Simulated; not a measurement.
# Charge states of V_O–V_In in In₂O₃

A pair of an O vacancy and an In vacancy (V_O–V_In) in In₂O₃ (R3̄c), in a supercell of 80 atoms. The total energies were computed with r²SCAN. Zero on the horizontal axis is the valence edge.

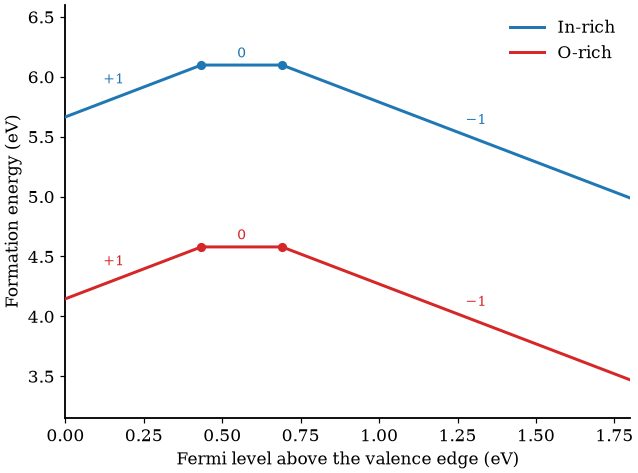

As the Fermi level rises through the gap, the lowest state goes +1 → 0 → −1. The transition levels are ε(+1/0) = 0.43 eV and ε(0/−1) = 0.69 eV, counted from the valence edge. Going from In-rich to O-rich conditions lowers all formation energies by 1.52 eV and leaves the transition levels where they are. Compounds other than the host aren't considered in these limits. Charge states from +1 to −2 were run. In charge state −2 carriers would sit in a band of the host, so it is left out. The corrections for finite cell size reach 0.62 eV. The gap is 1.80 eV in r²SCAN, as a rule still less than the measured one.

Measured cost of this study's runs, whether or not they are used above, on shared hosts:

| run | level | formula | atoms | charge | k-mesh | cutoff | hardware | runs | wall time |
| --- | --- | --- | --- | --- | --- | --- | --- | --- | --- |
| relaxation of atoms | r2SCAN, spin-polarised | In31O47 | 78 | -2 to +1 | 1×1×1 | 500 eV | 1 × NVIDIA H100 80GB HBM3 with 9 threads of AMD EPYC 7R13 (Zen 3) | 4 | 17 to 32 s each |
| relaxation of atoms | r2SCAN | In31O47 | 78 | -1 to +1 | 1×1×1 | 500 eV | 1 × NVIDIA H100 80GB HBM3 with 9 threads of AMD EPYC 7R13 (Zen 3) | 2 | 11 to 21 s each |
| relaxation of atoms and bands | r2SCAN | In2O3 | 10 | 0 | 2×2×2 | 500 eV | 9 threads of AMD EPYC 7R13 (Zen 3) | 1 | 7.5 s |
| SCF and fields at the nuclei, from a saved state | r2SCAN, spin-polarised | In31O47 | 78 | -2 to +1 | 2×2×2 | 500 eV | 1 × NVIDIA H100 80GB HBM3 with 9 threads of AMD EPYC 7R13 (Zen 3) | 4 | 22 to 33 s each |
| SCF, from a saved state | r2SCAN, spin-polarised | In31O47 | 78 | 0 | 2×2×2 | 500 eV | 1 × NVIDIA H100 80GB HBM3 with 9 threads of AMD EPYC 7R13 (Zen 3) | 5 | 9.9 to 20 s each |
| SCF, from a saved state | r2SCAN | In31O47 | 78 | -1 to +1 | 2×2×2 | 500 eV | 1 × NVIDIA H100 80GB HBM3 with 9 threads of AMD EPYC 7R13 (Zen 3) | 2 | 12 to 37 s each |
| SCF and bands | r2SCAN | In2O3 | 10 | 0 | 4×4×4 | 500 eV | 9 threads of AMD EPYC 7R13 (Zen 3) | 1 | 7.1 s |
| place-levels (post-processing) | r2SCAN | In31O47 | 78 | 0 | – | – | 9 threads of AMD EPYC 7R13 (Zen 3) | 1 | 0.68 s |

Each time is that of one step. Some steps read the files of earlier runs, which need not all be listed here.
